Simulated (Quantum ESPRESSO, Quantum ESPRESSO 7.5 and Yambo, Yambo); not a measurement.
# CdTe (F-43m): Bethe-Salpeter spectra with Yambo

Aim: the absorption spectrum of CdTe (F-43m) with electron-hole interaction, and what each part of the kernel does.

Calculated with Quantum ESPRESSO 7.5 and Yambo 5.3.0; PBE and many-body steps on it, plane waves.

### 1. The structure

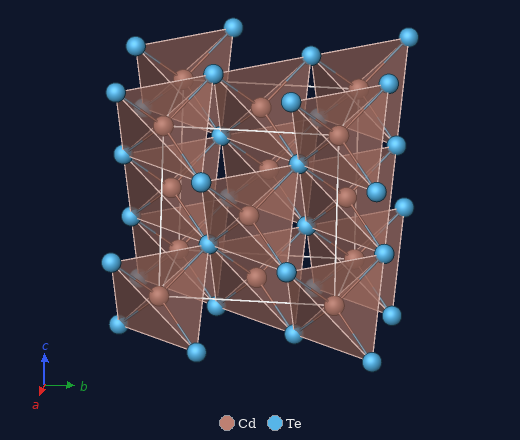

The cell as given, slightly off an axis (cadmium pink, tellurium blue). This picture shows the conventional cell, with its axes. Some periodic images of atoms are drawn too.

The cell and positions come from the Crystallography Open Database and are kept as given unless a step says otherwise. Spin-orbit coupling is left out unless a step names it.

### 2. Empty states on the mesh, 4×4×4 mesh, 305 bands

This step: Quantum ESPRESSO 7.5; DFT, PBE, plane waves, norm-conserving pseudopotentials.

The sums over transitions need many empty states on a uniform mesh; this step solves for them.

Contents of pw.in:

```
&control
  calculation = 'nscf'
  prefix = 'x'
  outdir = 'o'
  pseudo_dir = 'pseudo'
/
&system
  ibrav = 0
  nat = 2
  ntyp = 2
  ecutwfc = 94.0
  nbnd = 305
  force_symmorphic = .true.
/
&electrons
  conv_thr = 1e-9
  electron_maxstep = 80
  diago_full_acc = .true.
  diago_thr_init = 5e-6
/
ATOMIC_SPECIES
  Cd 112.41 Cd.upf
  Te 127.6 Te.upf
CELL_PARAMETERS angstrom
  0.0000000000 3.2400000000 3.2400000000
  3.2400000000 0.0000000000 3.2400000000
  3.2400000000 3.2400000000 0.0000000000
ATOMIC_POSITIONS crystal
  Cd 0.0000000000 0.0000000000 0.0000000000
  Te 0.2500000000 0.2500000000 0.2500000000
K_POINTS automatic
  4 4 4 0 0 0
```

Started as:

```sh
$ OMP_NUM_THREADS=1 mpirun -n 4 pw.x -nk 4 -in pw.in > pw.out
```

Log:

```text
Program PWSCF v.7.5 starts

     This program is part of the open-source Quantum ESPRESSO suite
     for quantum simulation of materials; please cite
         "P. Giannozzi et al., J. Phys.:Condens. Matter 21 395502 (2009);
         "P. Giannozzi et al., J. Phys.:Condens. Matter 29 465901 (2017);
         "P. Giannozzi et al., J. Chem. Phys. 152 154105 (2020);
     in publications or presentations arising from this work. More details at

     Atomic positions and unit cell read from directory:
     o/x.save/

     Message from routine setup:
[...]
-150.4559-100.4824-100.4824-100.4824 -93.9054 -54.9603 -54.9602 -54.9602
[...]
50.0998  50.9654  50.9654  51.3953  52.8916  52.8916  53.7707  54.0719
     [... 27 further rows ...]
   147.4669 147.4669 147.6547 147.6547 147.8147 148.5748 150.0272 150.3457
   150.3457

          k = 0.3536 0.0000 0.0000 (  7059 PWs)   bands (ev):

     [... further k-points ...]

     highest occupied, lowest unoccupied level (ev):     8.2696    9.0401

     XML data file, pseudopotentials, collected wavefunctions

=------------------------------------------------------------------------------=
   JOB DONE.
=------------------------------------------------------------------------------=
```

Elapsed: 68 s, on 4 MPI ranks of Arm Neoverse V1, shared host; peak memory 0.96 GiB; 4.6 min of CPU time.

This step gave:

```yaml
gap: 0.7705 eV
k_of_the_valence_top: 0, 0, 0
k_of_the_conduction_bottom: 0, 0, 0
least_direct_gap: 0.7705 eV
k_points_computed: 8
lowest_point_of_the_top_converged_band_above_the_valence_top: 137.2128 eV
```

On this mesh the gap is 0.770 eV.

The density comes from a self-consistent run that is not shown.

### 3. Conversion and set-up

This step: Yambo 5.3.0; conversion and set-up on PBE, plane waves, norm-conserving pseudopotentials.

The states are converted to the many-body program's format and the q mesh is built.

Started as:

```sh
$ (cd o/x.save; p2y > p2y.log; mv SAVE ../..); yambo > setup.log
```

Log:

```text
 Yambo, version 5.3.0

 [02] CORE Variables Setup
 =========================

  [02.01] Unit cells
  ==================

  Cell kind             :  FCC
  Atoms in the cell     :  Cd  Te
  number of Cd atoms    :  1
  number of Te atoms    :  1

  List of atomic masses
  Mass of Cd    :  112.4100
  Mass of Te    :  127.6000

  List of atomic coordinates    : [cc]
  Cd1       :  0.000000  0.000000  0.000000  order 1
  Te1       :  3.061356  3.061356  3.061356  order 2

  Alat factors          :  6.122713  6.122713  6.122713 [a.u.]
  Direct lattice volume :  459.0517 [a.u.]
[...]
==========================================

 IBZ Q-points                                      :   8
 BZ  Q-points                                      :   64

 K/Q-points units:
 rlu = crystal or reduced units; cc = cartesian coordinates; iku = interal k-units

 Q [1]          [rlu]:  0.000000  0.000000  0.000000
 Q [2]          [rlu]: -0.71308E-17 -0.71308E-17  0.25000
 Q [3]          [rlu]:  0.14262E-16  0.14262E-16 -0.50000
[...]
Q [7]          [rlu]:  0.42627E-17 -0.50000     -0.50000
 Q [8]          [rlu]:  0.250000 -0.500000 -0.250000

  [03.01] X indexes
  =================

   [03.01.01] Sigma indexes
   ========================

 [06] Game Over & Game summary
```

### 4. Screening and self-energy, 4×4×4 mesh, 305 bands, screening to 210.9 eV

G0W0 replaces the xc potential by the self-energy, built once from these orbitals. Only a window of levels is corrected, while the sums run over the empty bands that the input names.

This step: G0W0 on PBE, plane waves, norm-conserving pseudopotentials.

Contents of gw1.in:

```
HF_and_locXC
gw0
dyson
ppa
em1d
rim_cut
RandQpts= 1000000
RandGvec= 1 RL
EXXRLvcs= 94 Ry
VXCRLvcs= 376 Ry
Chimod= "HARTREE"
% BndsRnXp
 1 | 305 |
%
NGsBlkXp= 15.5 Ry
% LongDrXp
 1 | 1 | 1 |
%
% GbndRnge
 1 | 305 |
%
DysSolver= "n"
ExtendOut
PPAPntXp= 27.21138 eV
% QPkrange
 1 | 1 | 21 | 24 |
%
```

Started as:

```sh
$ OMP_NUM_THREADS=1 mpirun -n 4 yambo -F gw1.in -J gw1 -C gw1 > gw1.log
```

Log:

```text
 Yambo, version 5.3.0

 [02] CORE Variables Setup
 =========================

  [... cell, symmetries and grids as in the set-up ...]

  [02.05] Energies & Occupations
  ==============================

  [X] === General ===
  [X] Electronic Temperature                        :  0.000000  0.000000 [eV K]
  [X] Bosonic    Temperature                        :  0.000000  0.000000 [eV K]
  [X] Finite Temperature mode                       : no
  [X] El. density                                   :  0.64683E+24 [cm-3]
[...]
Sx RL components                                 :   7239

   QP @ state[ 1 ] K range                          :  1  1
   QP @ state[ 1 ] b range                          :  21  24
   GF energies kind                                 : Perdew, Burke & Ernzerhof(X)+Perdew, Burke & Ernzerhof(C)
   GF WF`s kind                                     : Perdew, Burke & Ernzerhof(X)+Perdew, Burke & Ernzerhof(C)
   Xs energies kind                                 : Perdew, Burke & Ernzerhof(X)+Perdew, Burke & Ernzerhof(C)
   Xs WF`s kind                                     : Perdew, Burke & Ernzerhof(X)+Perdew, Burke & Ernzerhof(C)

 [11] Game Over & Game summary
```

This step gave:

```yaml
g0w0_gap_on_the_points_computed: 1.560 eV
starting_gap_on_the_mesh: 0.7705 eV
k_of_the_valence_top: 0, 0, 0
k_of_the_conduction_bottom: 0, 0, 0
least_direct_g0w0_gap_on_the_computed_points: 1.560 eV
```

The gap on the mesh goes from 0.77 eV to 1.56 eV, a correction of +0.79 eV.

The gap opens by 0.789 eV; the next steps shift the empty bands rigidly by 0.789 eV.

### 5. Excitons

Light makes an electron and a hole together. The Bethe-Salpeter equation adds their screened attraction and their exchange, in a window of bands around the gap.

This step: Bethe-Salpeter equation on PBE with a scissors shift, plane waves, norm-conserving pseudopotentials.

Contents of bse3.in:

```
optics
bss
bse
em1s
dipoles
rim_cut
RandQpts= 1000000
RandGvec= 1 RL
Chimod= "HARTREE"
BSKmod= "SEX"
BSEmod= "resonant"
BSSmod= "d"
BSENGexx= 30 Ry
BSENGBlk= 6 Ry
% BSEQptR
 1 | 1 |
%
% BSEBands
 20 | 27 |
%
% BEnRange
 0 | 7 | eV
%
% BDmRange
 0.1 | 0.1 | eV
%
BEnSteps= 141
% BLongDir
 1 | 0 | 0 |
%
% BndsRnXs
 1 | 153 |
%
NGsBlkXs= 6 Ry
% LongDrXs
 1 | 1 | 1 |
%
% KfnQP_E
 0.789 | 1.0 | 1.0 |
%
WRbsWF
```

Started as:

```sh
$ OMP_NUM_THREADS=1 mpirun -n 4 yambo -F bse3.in -J bse3 -C bse3 > bse3.log
```

Log:

```text
 Yambo, version 5.3.0

 [02] CORE Variables Setup
 =========================

  [... cell, symmetries and grids as in the set-up ...]

  [02.05] Energies & Occupations
  ==============================

  [X] === General ===
  [X] Electronic Temperature                        :  0.000000  0.000000 [eV K]
  [X] Bosonic    Temperature                        :  0.000000  0.000000 [eV K]
  [X] Finite Temperature mode                       : no
  [X] El. density                                   :  0.64683E+24 [cm-3]
  [X] Fermi Level                                   :  8.269562 [eV]

  [X] === Gaps and Widths ===
  [X] Conduction Band Min                           :  0.770493 [eV]
  [X] Valence Band Max                              :  0.000000 [eV]
  [X] Filled Bands                                  :  22
  [X] Empty Bands                                   :   23  305
  [X] Direct Gap                                    :  0.770493 [eV]
  [X] Direct Gap localized at k                     :  1
  [X] Indirect Gap                                  :  0.770493 [eV]
  [X] Indirect Gap between kpts                     :  1  1
  [X] Last valence band width                       :  2.192418 [eV]
  [X] 1st conduction band width                     :  3.488558 [eV]

 [03] Transferred momenta grid and indexing
 ==========================================

 [BZ sampling] Q-grid is User defined and/or read from the database

 IBZ Q-points                                      :   8
 BZ  Q-points                                      :   64

 K/Q-points units:
 rlu = crystal or reduced units; cc = cartesian coordinates; iku = interal k-units

 Q [1]          [rlu]:  0.000000  0.000000  0.000000
 Q [2]          [rlu]: -0.71308E-17 -0.71308E-17  0.25000
 Q [3]          [rlu]:  0.14262E-16  0.14262E-16 -0.50000
 Q [4]          [rlu]: -0.21313E-17  0.25000      0.25000
 Q [5]          [rlu]: -0.78397E-17  0.25000      0.50000
 Q [6]          [rlu]:  0.14262E-16  0.25000     -0.25000
 Q [7]          [rlu]:  0.42627E-17 -0.50000     -0.50000
 Q [8]          [rlu]:  0.250000 -0.500000 -0.250000

  [03.01] X + BSE indexes
  =======================

   [03.01.01] Sigma indexes
   ========================

 [04] Coloumb potential Random Integration (RIM)
 ===============================================

  [04.01] RIM initialization
  ==========================

  * Diagonal components only detected *

  8 x (sBL volume)        :  0.067544 [a.u.]
  sBZ random points       :  1000000
  Points outside the sBZ  :   7968281
  RL volume               :  0.540354 [a.u.]
  Integrated volume       :  0.542504 [a.u.]

  [04.02] RIM integrals
  =====================

  Gamma point sphere radius             :  0.073872 [a.u.]
  Points outside the sphere             :   800476
  [Int_sBZ(q=0) 1/q^2]*(Vol_sBZ)^(-1/3) =:  7.776341
                                 should be <:  7.795600

  Summary of Coulomb integrals for non-metallic bands |Q|[au] RIM/Bare

  Q [1] 0.100000E-4 0.997530 * Q [2] 0.222181 1.068569
  Q [4] 0.256552 1.068679 * Q [6] 0.362820 1.030574
  Q [5] 0.425444 1.023203 * Q [3] 0.444362 1.020753
  Q [7] 0.513105 1.016896 * Q [8] 0.573668 1.013852

 [WARNING] [Xs] User bands 1-153 break level degeneracy

 [05] External/Internal QP corrections
 =====================================

 [QP_apply] Action to be applied: USER defined scissor

  [05.01]  QP corrections report
  ==============================

  [K+QP] === General ===
  [K+QP] Electronic Temperature                     :  0.000000  0.000000 [eV K]
  [K+QP] Bosonic    Temperature                     :  0.000000  0.000000 [eV K]
  [K+QP] Finite Temperature mode                    : no
  [K+QP] El. density                                :  0.64683E+24 [cm-3]
  [K+QP] Fermi Level                                :  0.000000 [eV]

  [K+QP] === Gaps and Widths ===
  [K+QP] Conduction Band Min                        :  1.559493 [eV]
  [K+QP] Valence Band Max                           :  0.000000 [eV]
  [K+QP] Filled Bands                               :  22
  [K+QP] Empty Bands                                :   23  305
  [K+QP] Direct Gap                                 :  1.559493 [eV]
  [K+QP] Direct Gap localized at k                  :  1
  [K+QP] Indirect Gap                               :  1.559493 [eV]
  [K+QP] Indirect Gap between kpts                  :  1  1
  [K+QP] Last valence band width                    :  2.192418 [eV]
  [K+QP] 1st conduction band width                  :  3.488558 [eV]

  [coarse-grid] Minimum Bare Gap        [ev]:  0.770493
  [coarse-grid] Minimum Gap Correction  [ev]:  0.789000

  Eqp @ K [1]
  -158.7255 -108.7520 -108.7520 -108.7520 -102.1750  -63.2298  -63.2298  -63.2298
  -36.02678 -36.02678 -36.02678 -36.01889 -36.01889 -11.17550  -8.28099  -8.28099
   -8.2810      -8.0207      -8.0207     -0.16144E-08 -0.37043E-09   0.0000       1.5595       5.4091
    5.40905   5.40905   8.25176  10.26199  10.26199  10.86845  10.86845  10.86845
   13.33289  19.79256  19.79256  19.79256  22.25077  22.25077  22.25077  23.38317
   23.38317  23.38317  24.10582  24.10582  26.45702  27.36139  27.36139  27.36139
  Eqp @ K [2]
[...]
Eqp @ K [3]
[...]
Eqp @ K [4]
[...]
Eqp @ K [5]
[...]
[... 2 further k-points ...]
  Eqp @ K [8]
[...]
6.36189   7.10893  10.44853  12.07404  12.08495  12.38263  14.51266  15.56891
   15.85516  15.99213  16.85037  17.78780  18.01950  19.72613  20.53112  21.02452
   21.42332  21.97111  22.46804  22.53121  23.00057  23.98766  27.29459  27.41713

 [06] Dipoles
 ============

  [06.01] Setup: observables and procedures
  =========================================

  [WARNING] [r,Vnl^pseudo] included in position and velocity dipoles.

  [WARNING] In case H contains other non local terms, these are neglected

 [07] Static Dielectric Matrix
 =============================

 [WR./bse3//ndb.em1s]------------------------------------------------------------
  Brillouin Zone Q/K grids (IBZ/BZ)                :    8   64    8   64
  RL vectors                                       :   8363 [WF]
  Coulomb cutoff potential                         : none
  Electronic Temperature                           :  0.000000 [K]
  Bosonic    Temperature                           :  0.000000 [K]
  Static diel. fun.  energies                      : Perdew, Burke & Ernzerhof(X)+Perdew, Burke & Ernzerhof(C)
  wavefunctions                                    : Perdew, Burke & Ernzerhof(X)+Perdew, Burke & Ernzerhof(C)
  Global Gauge                                     : length
  X matrix size                                    :  137
  X band range                                     :    1  153
  X e/h energy range                               : -1.000000 -1.000000 [eV]
  X Time ordering                                  : T
  X Hxc Kernel                                     : HARTREE
  X Drude frequency                                :  0.000000  0.000000
  X poles                                          :  100.0000 [o/o]
  RL vectors in the sum                            :   8363
  [r,Vnl] included                                 : yes
  Field direction                                  :  0.577350E-5  0.577350E-5  0.577350E-5
  BZ energy Double Grid                            : no
  BZ energy DbGd points                            : 0
  BZ Q point size factor                           : -1.000000
  X Optical Averaged directions                    : none

 [08] Bethe Salpeter Equation driver
 ===================================

  [08.01] Bethe Salpeter Equation @q1
  ===================================

   [08.01.01] Transition pre-analysis @q1
   ======================================

   [08.01.02] Transition Groups build-up @q1
   =========================================

   [BSK] Transition groups (total):  16
   [BSK] Size (resonant):   960
   [BSK]         (total):   960
   [BSK] N. of matrices :  1

   [08.01.03] Loading Dipoles @q1
   ==============================

   [08.01.04] Independent Particles properties @q1
   ===============================================

   ==========================================================

   [BSE] Exchange components :  1291
   [BSE] Correlation components :   137   459

    [08.01.05.01] Screened interaction header I/O
    =============================================

    [08.01.05.02] Main kernel loop
    ==============================

    [08.01.05.03] Wave-Function Phases
    ==================================

    [BSE] WF phases found       :  54.10156 [o/o]

   [08.01.06] BSE solver(s) @q1
   ============================

   [08.01.07] Diago Solver @q1
   ===========================

 [11] Game Over & Game summary
```

Numbers from this step:

```yaml
transitions_in_the_window: 960
direct_gap_of_the_transition_levels: 1.559 eV
lowest_state: 1.475 eV
first_strong_exciton_over_a_fiftieth_of_the_strongest_listed: 1.475 eV
binding_of_the_lowest_state_below_the_direct_gap: 0.08432 eV
coulomb_term_of_one_mesh_cell: 0.1007 eV
```

The binding is 0.84 times the screened Coulomb term of one mesh cell (0.10 eV), so it is not shown settled.

The lowest state lies at 1.475 eV, 0.084 eV under the direct gap.

Lines within 3 meV are set at the lowest of them, and the highest group, which the list may cut short, is left out; lines within 3 meV are set at the lowest of them, and the highest group, which the list may cut short, is left out. Exciton lines, with heights relative to the strongest:

| position (eV) | lines merged | strength, relative |
| --- | --- | --- |
| 1.475 | 3 | 100 |
| 3.032 | 3 | 77 |
| 3.101 | 3 | 0.0 |
| 3.124 | 2 | 0.0 |

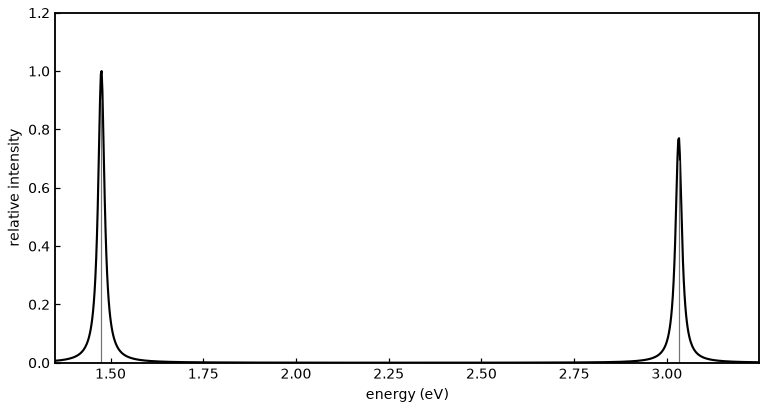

The exciton spectrum, broadened with Lorentzians of width 0.021 eV; bars mark the lines.

The ε₂ has structure finer than the step of the table below, so its rows give means over 0.5 eV, whole bins alone (the curve runs from 0 to 7 eV). Peaks (eV: height): BSE 1.50: 69.0, 3.05: 55.8, 4.60: 33.6; no electron-hole interaction 1.55: 62.0, 3.20: 40.7, 4.75: 24.4, 5.15: 39.4, 6.40: 12.9.

Field along x; broadening 0.1 eV; transition window only. Limits: finite bands, cutoff and mesh; no spin-orbit coupling; exciton not shown settled in the k mesh. The ε₂ by photon energy; means over each step:

| photon energy (eV) | BSE | no electron-hole interaction |
| --- | --- | --- |
| 0.5 | 0.950 | 0.701 |
| 1.0 | 4.33 | 2.54 |
| 1.5 | 34.9 | 29.4 |
| 2.0 | 3.92 | 4.73 |
| 2.5 | 3.38 | 1.94 |
| 3.0 | 28.2 | 14.9 |
| 3.5 | 6.10 | 15.9 |
| 4.0 | 2.25 | 2.16 |
| 4.5 | 16.7 | 7.75 |
| 5.0 | 14.7 | 24.6 |
| 5.5 | 4.22 | 10.7 |
| 6.0 | 2.72 | 2.90 |
| 6.5 | 6.16 | 8.23 |

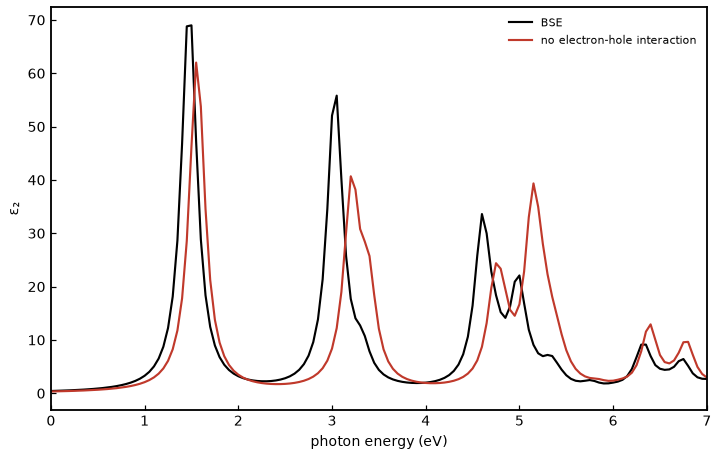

ε₂ against photon energy.

[end of part 1 of 3]

[Paths, hosts, dates, memory and timing lines, banners, echoed tables and standing remarks are left out of the program output.]

[Logs are printed without paths, hosts, clocks, repeated set-up lines and the standing remarks that a program may print on its own settings, such as how far it seeks lower states.]

[Runs of the session that timed out or met a known fault of the program may be left out.]

[Hosts, paths, dates, database ids (printed as entryN), source tags and the programs' standing remarks are cut or masked in the printed files.]
